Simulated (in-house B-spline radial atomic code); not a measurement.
**C: a fraction of an electron removed from 2p**

How does the revTPSS energy of C change when part of an electron is removed from 2p?

Program: in-house B-spline radial atomic code version 1. Level of theory: scalar-relativistic (spin-free one-electron X2C) revTPSS, spin-polarised, spherical fractional occupations, Fermi nucleus, basis-set limit. These are calculated values, not measurements, unless marked.

## (1) Starting point

| Quantity | Value |
| --- | --- |
| element | carbon (Z = 6) |
| charge | 0 |
| electrons | 6 |
| configuration | [He] 2s2 2p2 |
| Hamiltonian | scalar-relativistic (X2C) |
| nucleus | Fermi, rms radius 2.470 fm |

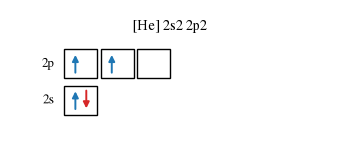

Occupation of the outer shells (arrows by Hund's rule).

Where spins are not typed, each open shell is filled with up spins first.

## (2) The start, at fraction 0

Settings, as recorded:

```ini
Z = 6
electrons = 6.0
configuration = [He] 2s2 2p2
hamiltonian = x2c
method = revtpss,revtpss
spin_polarised = True
nucleus = fermi
rms_radius = 2.4702
mass_number = 12
atomic_mass = 12.0
speed_of_light = 137.035999084
```

## (3) 0.09 electron removed from 2p

The settings differ from step 2 so:

```diff
@@ -1,4 +1,4 @@
 Z = 6
-electrons = 6.0
-configuration = [He] 2s2 2p2
+electrons = 5.91
+configuration = [He] 2s2 2p1.91
 hamiltonian = x2c
```

## (4) 0.2 electron removed from 2p

The settings differ from step 3 so:

```diff
@@ -1,4 +1,4 @@
 Z = 6
-electrons = 5.91
-configuration = [He] 2s2 2p1.91
+electrons = 5.8
+configuration = [He] 2s2 2p1.8
 hamiltonian = x2c
```

## (5) 0.36 electron removed from 2p

The settings differ from step 4 so:

```diff
@@ -1,4 +1,4 @@
 Z = 6
-electrons = 5.8
-configuration = [He] 2s2 2p1.8
+electrons = 5.64
+configuration = [He] 2s2 2p1.64
 hamiltonian = x2c
```

## (6) 0.45 electron removed from 2p

The settings differ from step 5 so:

```diff
@@ -1,4 +1,4 @@
 Z = 6
-electrons = 5.64
-configuration = [He] 2s2 2p1.64
+electrons = 5.55
+configuration = [He] 2s2 2p1.55
 hamiltonian = x2c
```

## (7) 0.5 electron removed from 2p

The settings differ from step 6 so:

```diff
@@ -1,4 +1,4 @@
 Z = 6
-electrons = 5.55
-configuration = [He] 2s2 2p1.55
+electrons = 5.5
+configuration = [He] 2s2 2p1.5
 hamiltonian = x2c
```

## (8) 0.6 electron removed from 2p

The settings differ from step 7 so:

```diff
@@ -1,4 +1,4 @@
 Z = 6
-electrons = 5.5
-configuration = [He] 2s2 2p1.5
+electrons = 5.4
+configuration = [He] 2s2 2p1.4
 hamiltonian = x2c
```

## (9) 0.71 electron removed from 2p

The settings differ from step 8 so:

```diff
@@ -1,4 +1,4 @@
 Z = 6
-electrons = 5.4
-configuration = [He] 2s2 2p1.4
+electrons = 5.29
+configuration = [He] 2s2 2p1.29
 hamiltonian = x2c
```

## (10) 0.84 electron removed from 2p

The settings differ from step 9 so:

```diff
@@ -1,4 +1,4 @@
 Z = 6
-electrons = 5.29
-configuration = [He] 2s2 2p1.29
+electrons = 5.16
+configuration = [He] 2s2 2p1.16
 hamiltonian = x2c
```

## (11) 0.89 electron removed from 2p

The settings differ from step 10 so:

```diff
@@ -1,4 +1,4 @@
 Z = 6
-electrons = 5.16
-configuration = [He] 2s2 2p1.16
+electrons = 5.11
+configuration = [He] 2s2 2p1.11
 hamiltonian = x2c
```

## (12) 1 electron removed from 2p

The settings differ from step 11 so:

```diff
@@ -1,4 +1,4 @@
 Z = 6
-electrons = 5.11
-configuration = [He] 2s2 2p1.11
+electrons = 5.0
+configuration = [He] 2s2 2p1
 hamiltonian = x2c
```

Before running: How does the energy change with the fraction, and which way and how far does it bend from the straight line between the ends?

**Answer**, as computed:

| fraction | energy change (eV) | less the straight line (eV) | level 2p up (eV) | sum of <r²> (bohr²) |
| --- | --- | --- | --- | --- |
| 0 | 0.0000 | 0.0000 | -6.122 | 14.091 |
| 0.09 | 0.5921 | -0.4567 | -7.041 | 13.361 |
| 0.2 | 1.4300 | -0.9007 | -8.200 | 12.537 |
| 0.36 | 2.8810 | -1.3144 | -9.950 | 11.452 |
| 0.45 | 3.8221 | -1.4221 | -10.967 | 10.891 |
| 0.5 | 4.3848 | -1.4421 | -11.541 | 10.594 |
| 0.6 | 5.5971 | -1.3951 | -12.711 | 10.026 |
| 0.71 | 7.0674 | -1.2068 | -14.027 | 9.4398 |
| 0.84 | 8.9940 | -0.7952 | -15.620 | 8.7934 |
| 0.89 | 9.7906 | -0.5813 | -16.244 | 8.5569 |
| 1 | 11.6538 | 0.0000 | -17.636 | 8.0585 |

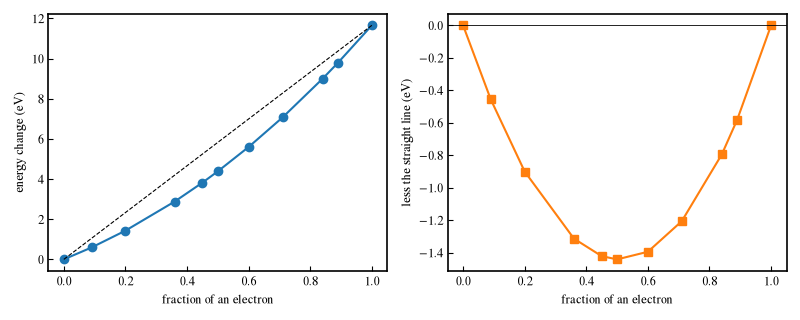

Energy against the fraction, with the straight line between the ends (left), and the difference from it (right).

**Reading.** From fraction 0 to 1 the energy changes by 11.654 eV. It sags under the straight line by up to 1.44 eV (at 0.5); exact theory is straight between whole electron numbers, so this convex bend is an error (delocalisation) that favours fractional charges. Slater's transition state, the slope from the orbital energy at fraction 0.5 (Janak's theorem), gives 11.541 eV for the whole step. The tabulated ionisation energy is 11.2603 ± 1.1e-06 eV (measured; NIST Atomic Spectra Database), so the whole step is off by +0.39 eV, and minus the highest level at fraction 0 (6.122 eV) by -5.14 eV. Open shells are averaged (over orientations, and over spins where the run is restricted), while tables refer to the lowest levels.

**Sources of the measured values.**

NIST Atomic Spectra Database reports: ionisation energy of C 11.2603 eV.

Run times: 11 timed runs behind this needed 0.13 to 0.16 s of wall time each (median 0.14 s), on one thread (processor not recorded).
